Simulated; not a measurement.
# Al₂H₂ (triplet): one geometry, many settings at scale of all distances = 1.293

Aim: run Al₂H₂ (triplet) at one geometry under a spread of methods and options, and see what each costs and gives.

Method: the settings change from run to run; program: unnamed code, Gaussian basis.

17 further runs of the same task are left out: 12 that didn't finish, 5 set aside as unsound or not needed.

### 1 The geometry

The geometry derives from a PBE0/def2-TZVP stationary point (not a proven minimum). All distances are scaled together.

4 atoms, charge 0, spin multiplicity 3.

Atoms are counted from 1 here; the program's logs count them from 0.

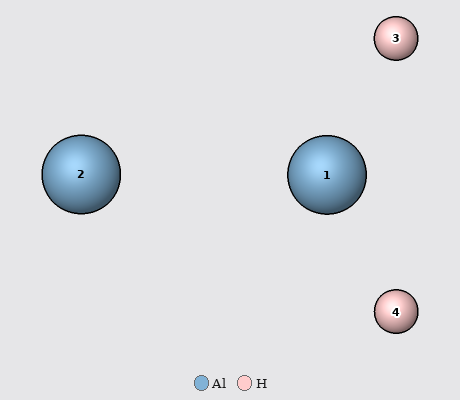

The structure; aluminium light blue, hydrogen pink; atoms are numbered from 1 in the order of the file.

### 2 CASCI(2,4)/6-31G

File in.yaml:

```yaml
crystal:
  periodic: [false, false, false]
  atoms:
    - {symbol: Al, position_ang: [0.000000, 0.000000, -1.552838]}
    - {symbol: Al, position_ang: [0.000000, 0.000000, 1.737976]}
    - {symbol: H, position_ang: [0.000000, 1.833991, -2.477980]}
    - {symbol: H, position_ang: [0.000000, -1.833991, -2.477980]}
basis:
  gaussian: {orbitals: 6-31G, point_charges: [{charge: 1.00, position_ang: [2.962, -0.689, -0.291]}]}
magnetization: {spin_polarized: false, initial_magnetization: 2}
correlation: {active_space: {window: {electrons: 2, orbitals: 4}, fixed_orbitals: true}}
```

Command:

```sh
> dft run in.yaml --threads 1 --pin off --events-out ev --progress --plain --max-ram 2393MiB
```

The program printed:

```text
Functional definition: HF
  name "HF"
  cite "Fock, Z. Phys. 61, 126 (1930) doi:10.1007/BF01340294"
  parent pbe
  exchange = exact_x
  correlation = 0
340 factors; integrals over basis functions are off by at most 1.9e-4 eV
mean field evaluation 1: about -13191.1575 eV, gradient 6.8e0 eV
mean field evaluation 2: about -13191.1590 eV, gradient 6.8e0 eV
mean field evaluation 4: about -13192.1126 eV, gradient 1.2e0 eV
mean field evaluation 8: about -13192.1897 eV, gradient 2.4e-1 eV
mean field evaluation 16: about -13192.1989 eV, gradient 2.6e-6 eV
mean field evaluation 32: about -13191.0530 eV, gradient 4.7e0 eV
mean field -13192.19887525 eV, -484.8043666719 hartree, gradient 2.6e-6 eV, S^2 2.000000; 8 other end points of the search recorded, 0 dependent functions left out
reference -13192.19887525 eV, -484.8043666719 hartree; 15, 13 occupied and 15, 17 virtual orbitals, 340 factors
state -13192.19888056 eV, -484.8043668671 hartree
Total energy: -13192.19888056 eV, -484.8043668671 hartree
```

Run time: 0.3 s. Hardware: 1 thread of Arm Neoverse V1, shared host.

From the report: 16 determinants; active occupations 1.00, 1.00, 0.00, 0.00. With so small a space the active step adds no correlation: the energy is the mean field's.

### 3 CASCI(6,4)/6-31G

File in.yaml:

```yaml
crystal:
  periodic: [false, false, false]
  atoms:
    - {symbol: Al, position_ang: [0.000000, 0.000000, -1.552838]}
    - {symbol: Al, position_ang: [0.000000, 0.000000, 1.737976]}
    - {symbol: H, position_ang: [0.000000, 1.833991, -2.477980]}
    - {symbol: H, position_ang: [0.000000, -1.833991, -2.477980]}
basis:
  gaussian: {orbitals: 6-31G}
magnetization: {spin_polarized: false, initial_magnetization: 2}
correlation: {active_space: {window: {electrons: 6, orbitals: 4}, fixed_orbitals: true}}
scf: {lower_state_search: off}
```

The command is unchanged.

The program printed, shortened:

```text
Functional definition: HF
  name "HF"
  cite "Fock, Z. Phys. 61, 126 (1930) doi:10.1007/BF01340294"
  parent pbe
[...]
340 factors; integrals over basis functions are off by at most 1.9e-4 eV
[...]
mean field -13191.86717597 eV, -484.7921769480 hartree, gradient 2.3e-6 eV, S^2 2.000000; 0 other end points of the search recorded, 0 dependent functions left out
reference -13191.86717597 eV, -484.7921769480 hartree; 15, 13 occupied and 15, 17 virtual orbitals, 340 factors
state -13191.86717597 eV, -484.7921769480 hartree
Total energy: -13191.86717597 eV, -484.7921769480 hartree
Checks for a lower state left out: stability, starts, cluster_reference, orbital_swaps, neighbouring_geometries, increment
```

Run time: 0.15 s. Hardware: 1 thread of Arm Neoverse V1, shared host.

From the report: 4 determinants; active occupations 2.00, 2.00, 1.00, 1.00. With so small a space the active step adds no correlation: the energy is the mean field's.

### 4 CCSDT on ROHF/cc-pVDZ

Edit in.yaml of step 3 so:

```diff
@@ -8,5 +8,4 @@
 basis:
-  gaussian: {orbitals: 6-31G}
+  gaussian: {orbitals: cc-pVDZ}
 magnetization: {spin_polarized: false, initial_magnetization: 2}
-correlation: {active_space: {window: {electrons: 6, orbitals: 4}, fixed_orbitals: true}}
-scf: {lower_state_search: off}
+correlation: {method: ccsdt, electrons: valence}
```

The command is unchanged.

The program printed, shortened:

```text
Functional definition: HF
  name "HF"
  cite "Fock, Z. Phys. 61, 126 (1930) doi:10.1007/BF01340294"
  parent pbe
[...]
846 factors; integrals over basis functions are off by at most 2.2e-7 eV
[...]
mean field -13193.25402012 eV, -484.8431425305 hartree, gradient 2.8e-6 eV, S^2 2.000000; 18 other end points of the search recorded, 0 dependent functions left out
[...]
determinant -13193.25402012 eV, -484.8431425305 hartree, with singles and doubles -13197.18746412 eV, -484.9876939315 hartree
determinant -13193.05690119 eV, -484.8358985437 hartree, with singles and doubles -13196.94969983 eV, -484.9789562551 hartree
determinant -13192.00189674 eV, -484.7971278452 hartree, with singles and doubles -13195.98164782 eV, -484.9433809998 hartree
determinant -13191.40884053 eV, -484.7753334314 hartree, with singles and doubles -13195.63295862 eV, -484.9305669079 hartree
[...]
determinant -13189.82724317 eV, -484.7172108004 hartree, with singles and doubles -13194.03083254 eV, -484.8716898607 hartree
determinant -13189.80821865 eV, -484.7165116622 hartree, with singles and doubles -13194.62345884 eV, -484.8934684754 hartree
determinant -13193.25402012 eV, -484.8431425305 hartree, with singles and doubles -13197.18625826 eV, -484.9876496169 hartree
determinant -13193.05690119 eV, -484.8358985437 hartree, with singles and doubles -13196.94896483 eV, -484.9789292443 hartree
10 core orbitals not correlated: weight in the atoms' cores, before any rotation towards them, 1.000 or more for the frozen orbitals, at most 0.000 for the correlated occupied ones
reference -13193.25402012 eV, -484.8431425305 hartree; 5, 3 occupied and 31, 33 virtual orbitals, 846 factors
second order -2.75391396 eV of doubles, -0.06678082 eV of singles
cycle   1  -3.51203782 eV  change   -6.9e-1 eV  update   1.0e-1
[...]
cycle  22  -4.13196791 eV  change    5.2e-7 eV  update   2.6e-7
Total energy: -13197.38598803 eV, -484.9949895506 hartree
```

Run time: 15 s. Hardware: 1 thread of Arm Neoverse V1, shared host.

From the report: correlation -4.1320 eV; T1 0.047; largest double amplitude 0.12.

### 5 BCCD(T) on UHF/def2-SVPD

Edit in.yaml of step 4 so:

```diff
@@ -8,4 +8,4 @@
 basis:
-  gaussian: {orbitals: cc-pVDZ}
-magnetization: {spin_polarized: false, initial_magnetization: 2}
-correlation: {method: ccsdt, electrons: valence}
+  gaussian: {orbitals: def2-SVPD}
+magnetization: {spin_polarized: true, initial_magnetization: 2}
+correlation: {method: bccd_t, electrons: outside_noble_gas}
```

Launched as before.

The program printed, shortened:

```text
Functional definition: HF
  name "HF"
  cite "Fock, Z. Phys. 61, 126 (1930) doi:10.1007/BF01340294"
  parent pbe
[...]
582 factors; integrals over basis functions are off by at most 8.0e-4 eV
[...]
mean field -13189.07595041 eV, -484.6896013007 hartree, gradient 3.5e-6 eV, S^2 2.097941; 19 other end points of the search recorded, 0 dependent functions left out
determinant -13189.07595041 eV, -484.6896013007 hartree, with singles and doubles -13192.91133573 eV, -484.8305491115 hartree
determinant -13188.93435776 eV, -484.6843978668 hartree, with singles and doubles -13192.67836908 eV, -484.8219877451 hartree
determinant -13187.90106358 eV, -484.6464250063 hartree, with singles and doubles -13191.74579345 eV, -484.7877162230 hartree
determinant -13186.88941796 eV, -484.6092477153 hartree, with singles and doubles -13190.93564146 eV, -484.7579436865 hartree
[...]
determinant -13185.57786659 eV, -484.5610490914 hartree, with singles and doubles -13189.28155308 eV, -484.6971570597 hartree
determinant -13189.07595041 eV, -484.6896013007 hartree, with singles and doubles -13192.87489697 eV, -484.8292100119 hartree
determinant -13188.93435776 eV, -484.6843978668 hartree, with singles and doubles -13192.64306451 eV, -484.8206903262 hartree
10 core orbitals not correlated: weight in the atoms' cores, before any rotation towards them, 1.000 or more for the frozen orbitals, at most 0.000 for the correlated occupied ones
reference -13189.07595041 eV, -484.6896013007 hartree; 5, 3 occupied and 49, 51 virtual orbitals, 582 factors
second order -2.64828621 eV of doubles, -0.00000000 eV of singles
cycle   1  -3.80445650 eV  change   -5.5e-3 eV  update   1.6e-2
[...]
cycle  13  -3.79247584 eV  change   -4.0e-6 eV  update   4.8e-6
perturbative correction -0.15355545 eV, -0.0056430587 hartree
Total energy: -13193.02198170 eV, -484.8346152761 hartree
```

Wall time 15 s (1 thread of Arm Neoverse V1, shared host).

From the report: ⟨S²⟩ of the determinant 2.098 (pure triplet: 2.00); correlation -3.9460 eV; largest double amplitude 0.08.

### 6 BCCD on ROHF/6-31G

Edit in.yaml of step 5 so:

```diff
@@ -8,4 +8,5 @@
 basis:
-  gaussian: {orbitals: def2-SVPD}
-magnetization: {spin_polarized: true, initial_magnetization: 2}
-correlation: {method: bccd_t, electrons: outside_noble_gas}
+  gaussian: {orbitals: 6-31G}
+magnetization: {spin_polarized: false, initial_magnetization: 2}
+correlation: {method: bccd, electrons: outside_noble_gas, diis_vectors: 4}
+output: {forces: true}
```

Launched as before.

The program printed, shortened:

```text
Functional definition: HF
  name "HF"
  cite "Fock, Z. Phys. 61, 126 (1930) doi:10.1007/BF01340294"
  parent pbe
[...]
340 factors; integrals over basis functions are off by at most 1.9e-4 eV
[...]
mean field -13191.86717597 eV, -484.7921769480 hartree, gradient 2.3e-6 eV, S^2 2.000000; 16 other end points of the search recorded, 0 dependent functions left out
[...]
determinant -13191.86717597 eV, -484.7921769480 hartree, with singles and doubles -13194.64294165 eV, -484.8941844554 hartree
determinant -13191.69524496 eV, -484.7858586003 hartree, with singles and doubles -13194.37001333 eV, -484.8841545246 hartree
determinant -13190.69715612 eV, -484.7491795117 hartree, with singles and doubles -13193.41154123 eV, -484.8489313246 hartree
determinant -13190.03721839 eV, -484.7249272474 hartree, with singles and doubles -13193.19969624 eV, -484.8411461650 hartree
[...]
reference -13191.86717597 eV, -484.7921769480 hartree; 5, 3 occupied and 15, 17 virtual orbitals, 340 factors
second order -1.68232777 eV of doubles, -0.04187852 eV of singles
cycle   1  -2.78367938 eV  change   -1.0e-2 eV  update   2.2e-2
[...]
cycle  20  -2.76784393 eV  change    4.3e-9 eV  update   5.1e-8
WARN: the results are in doubt because among natural orbitals full CI differs from the method by -0.082 eV
[...]
Total energy: -13194.63501989 eV, -484.8938933363 hartree
Atom 0 at     0.000000     0.000000    -1.552838 Å, force    -0.000000    -0.000000    -0.984693 eV/Å
Atom 1 at     0.000000     0.000000     1.737976 Å, force     0.000000    -0.000000    -0.717358 eV/Å
Atom 2 at     0.000000     1.833991    -2.477980 Å, force     0.000000    -1.815473     0.851026 eV/Å
Atom 3 at     0.000000    -1.833991    -2.477980 Å, force     0.000000     1.815473     0.851026 eV/Å
Dipole moment:     0.000000    -0.000000     0.426203 e Å
In doubt: among natural orbitals full CI differs from the method by -0.082 eV
```

It took 2.4 s on 1 thread of Arm Neoverse V1, shared host.

From the report: correlation -2.7678 eV; largest double amplitude 0.10. Mind the lines of doubt at the end of the log.

### 7 CASCI(2,3)/6-31G

Edit in.yaml of step 6 so:

```diff
@@ -10,3 +10,2 @@
 magnetization: {spin_polarized: false, initial_magnetization: 2}
-correlation: {method: bccd, electrons: outside_noble_gas, diis_vectors: 4}
-output: {forces: true}
+correlation: {active_space: {window: {electrons: 2, orbitals: 3}, fixed_orbitals: true}}
```

Same command.

The program printed:

```text
Functional definition: HF
  name "HF"
  cite "Fock, Z. Phys. 61, 126 (1930) doi:10.1007/BF01340294"
  parent pbe
  exchange = exact_x
  correlation = 0
340 factors; integrals over basis functions are off by at most 1.9e-4 eV
mean field evaluation 1: about -13190.7376 eV, gradient 6.4e0 eV
mean field evaluation 2: about -13190.7393 eV, gradient 6.4e0 eV
mean field evaluation 4: about -13191.7267 eV, gradient 1.3e0 eV
mean field evaluation 8: about -13191.8663 eV, gradient 1.4e-1 eV
mean field evaluation 16: about -13191.4452 eV, gradient 2.9e0 eV
mean field evaluation 32: about -13191.8708 eV, gradient 1.3e-1 eV
mean field evaluation 64: about -13191.4478 eV, gradient 5.4e0 eV
mean field -13191.86717597 eV, -484.7921769480 hartree, gradient 2.3e-6 eV, S^2 2.000000; 9 other end points of the search recorded, 0 dependent functions left out
reference -13191.86717597 eV, -484.7921769480 hartree; 15, 13 occupied and 15, 17 virtual orbitals, 340 factors
state -13191.86717597 eV, -484.7921769480 hartree
Total energy: -13191.86717597 eV, -484.7921769480 hartree
```

Wall time 0.36 s (1 thread of Arm Neoverse V1, shared host).

From the report: 2 determinants; active occupations 1.00, 1.00, 0.00. With so small a space the active step adds no correlation: the energy is the mean field's.

### 8 NEVPT2(4,10)/6-31G

Edit in.yaml of step 7 so:

```diff
@@ -10,2 +10,2 @@
 magnetization: {spin_polarized: false, initial_magnetization: 2}
-correlation: {active_space: {window: {electrons: 2, orbitals: 3}, fixed_orbitals: true}}
+correlation: {method: sc_nevpt2, electrons: outside_noble_gas, active_space: {window: {electrons: 4, orbitals: 10}}}
```

Same command.

The program printed:

```text
Functional definition: HF
  name "HF"
  cite "Fock, Z. Phys. 61, 126 (1930) doi:10.1007/BF01340294"
  parent pbe
  exchange = exact_x
  correlation = 0
340 factors; integrals over basis functions are off by at most 1.9e-4 eV
mean field evaluation 1: about -13190.7376 eV, gradient 6.4e0 eV
mean field evaluation 2: about -13190.7393 eV, gradient 6.4e0 eV
mean field evaluation 4: about -13191.7267 eV, gradient 1.3e0 eV
mean field evaluation 8: about -13191.8663 eV, gradient 1.4e-1 eV
mean field evaluation 16: about -13191.4452 eV, gradient 2.9e0 eV
mean field evaluation 32: about -13191.8708 eV, gradient 1.3e-1 eV
mean field evaluation 64: about -13191.4478 eV, gradient 5.4e0 eV
mean field -13191.86717597 eV, -484.7921769480 hartree, gradient 2.3e-6 eV, S^2 2.000000; 9 other end points of the search recorded, 0 dependent functions left out
reference -13191.86717597 eV, -484.7921769480 hartree; 15, 13 occupied and 15, 17 virtual orbitals, 340 factors
state -13192.84450953 eV, -484.8280932939 hartree
state -13192.84450953 eV, -484.8280932939 hartree; corrected -13193.92650759 eV, -484.8678559892 hartree
Total energy: -13193.92650759 eV, -484.8678559892 hartree
```

Wall time 12 s (1 thread of Arm Neoverse V1, shared host).

From the report: 928 determinants; active occupations 1.92, 0.97, 0.97, 0.07, 0.04, 0.02, 0.00, 0.00, 0.00, 0.00.

### 9 MP2 on UHF/6-31G

Edit in.yaml of step 8 so:

```diff
@@ -9,3 +9,4 @@
   gaussian: {orbitals: 6-31G}
-magnetization: {spin_polarized: false, initial_magnetization: 2}
-correlation: {method: sc_nevpt2, electrons: outside_noble_gas, active_space: {window: {electrons: 4, orbitals: 10}}}
+magnetization: {spin_polarized: true, initial_magnetization: 2}
+correlation: {method: mp2, electrons: valence}
+scf: {lower_state_search: off}
```

The command is unchanged.

The program printed, shortened:

```text
Functional definition: HF
  name "HF"
  cite "Fock, Z. Phys. 61, 126 (1930) doi:10.1007/BF01340294"
  parent pbe
[...]
340 factors; integrals over basis functions are off by at most 1.9e-4 eV
[...]
mean field -13192.04893755 eV, -484.7988565629 hartree, gradient 2.2e-6 eV, S^2 2.108746; 0 other end points of the search recorded, 0 dependent functions left out
10 core orbitals not correlated: weight in the atoms' cores, before any rotation towards them, 1.000 or more for the frozen orbitals, at most 0.000 for the correlated occupied ones
reference -13192.04893755 eV, -484.7988565629 hartree; 5, 3 occupied and 15, 17 virtual orbitals, 340 factors
second order -1.51502718 eV of doubles, -0.00000000 eV of singles
Total energy: -13193.56396473 eV, -484.8545327849 hartree
Checks for a lower state left out: stability, starts, cluster_reference, orbital_swaps, neighbouring_geometries, increment
```

Run time: 0.18 s. Hardware: 1 thread of Arm Neoverse V1, shared host.

From the report: ⟨S²⟩ of the determinant 2.109 (pure triplet: 2.00).

### 10 CCSD on ROHF/6-31G

Edit in.yaml of step 9 so:

```diff
@@ -9,4 +9,4 @@
   gaussian: {orbitals: 6-31G}
-magnetization: {spin_polarized: true, initial_magnetization: 2}
-correlation: {method: mp2, electrons: valence}
-scf: {lower_state_search: off}
+magnetization: {spin_polarized: false, initial_magnetization: 2}
+correlation: {method: ccsd, electrons: all}
+output: {forces: true}
```

Same command.

The program printed, shortened:

```text
Functional definition: HF
  name "HF"
  cite "Fock, Z. Phys. 61, 126 (1930) doi:10.1007/BF01340294"
  parent pbe
[...]
340 factors; integrals over basis functions are off by at most 1.9e-4 eV
[...]
mean field -13191.86717597 eV, -484.7921769480 hartree, gradient 2.3e-6 eV, S^2 2.000000; 16 other end points of the search recorded, 0 dependent functions left out
[...]
determinant -13191.86717597 eV, -484.7921769480 hartree, with singles and doubles -13194.80985041 eV, -484.9003182392 hartree
determinant -13191.69524496 eV, -484.7858586003 hartree, with singles and doubles -13194.53693551 eV, -484.8902888015 hartree
determinant -13190.69715612 eV, -484.7491795117 hartree, with singles and doubles -13193.57816504 eV, -484.8550546369 hartree
determinant -13190.03721839 eV, -484.7249272474 hartree, with singles and doubles -13193.36316752 eV, -484.8471536238 hartree
[...]
determinant -13191.86717597 eV, -484.7921769480 hartree, with singles and doubles -13194.80744739 eV, -484.9002299300 hartree
determinant -13191.69524496 eV, -484.7858586003 hartree, with singles and doubles -13194.53545730 eV, -484.8902344783 hartree
reference -13191.86717597 eV, -484.7921769480 hartree; 15, 13 occupied and 15, 17 virtual orbitals, 340 factors
second order -1.86247100 eV of doubles, -0.04201025 eV of singles
cycle   1  -2.94027487 eV  change   -3.4e-6 eV  update   2.5e-6
[...]
cycle   6  -2.94027722 eV  change   -1.2e-8 eV  update   5.9e-8
[...]
Total energy: -13194.80745319 eV, -484.9002301429 hartree
Atom 0 at     0.000000     0.000000    -1.552838 Å, force     0.000000    -0.000000    -0.991804 eV/Å
Atom 1 at     0.000000     0.000000     1.737976 Å, force     0.000000    -0.000000    -0.708518 eV/Å
Atom 2 at     0.000000     1.833991    -2.477980 Å, force    -0.000000    -1.814657     0.850161 eV/Å
Atom 3 at     0.000000    -1.833991    -2.477980 Å, force    -0.000000     1.814657     0.850161 eV/Å
Dipole moment:    -0.000000     0.000000     0.411554 e Å
```

It took 7 s on 1 thread of Arm Neoverse V1, shared host.

From the report: correlation -2.9403 eV; T1 0.029; largest double amplitude 0.11.

### 11 The runs in one table

Where basis and cores are those of an earlier FCI/6-31G run (-13194.7726 eV), and the state is the same kind, the miss against it is given. † marks a result that the program doubts.

```
                                   level         correlated  functions  energy (eV)  from FCI (meV)    time
CASCI(2,4)/6-31G (beside a point charge)                            30  -13192.1989                   0.3 s
                        CASCI(6,4)/6-31G                            30  -13191.8672          2905.4  0.15 s
                   CCSDT on ROHF/cc-pVDZ            valence         46  -13197.3860                    15 s
                BCCD(T) on UHF/def2-SVPD  outside noble gas         64  -13193.0220                    15 s
                    BCCD on ROHF/6-31G †  outside noble gas         30  -13194.6350           137.5   2.4 s
                        CASCI(2,3)/6-31G                            30  -13191.8672          2905.4  0.36 s
                      NEVPT2(4,10)/6-31G  outside noble gas         30  -13193.9265           846.0    12 s
                        MP2 on UHF/6-31G            valence         30  -13193.5640          1208.6  0.18 s
                      CCSD on ROHF/6-31G                all         30  -13194.8075                     7 s
```

### 12 What came out

```
quantity                        value
    runs                            9
quickest     CASCI(6,4)/6-31G, 0.15 s
 slowest  CCSDT on ROHF/cc-pVDZ, 15 s
```

**Reading.** Total energies in different bases, with other cores or another treatment of relativity can't be set against each other. CCSDT on ROHF/cc-pVDZ took 97 times as long as CASCI(6,4)/6-31G; the jobs differ in more than the method. Among the correlated runs with a miss given, it spans +138 to +1209 meV. Hartree-Fock, CASSCF and CASCI lack dynamic correlation by design.
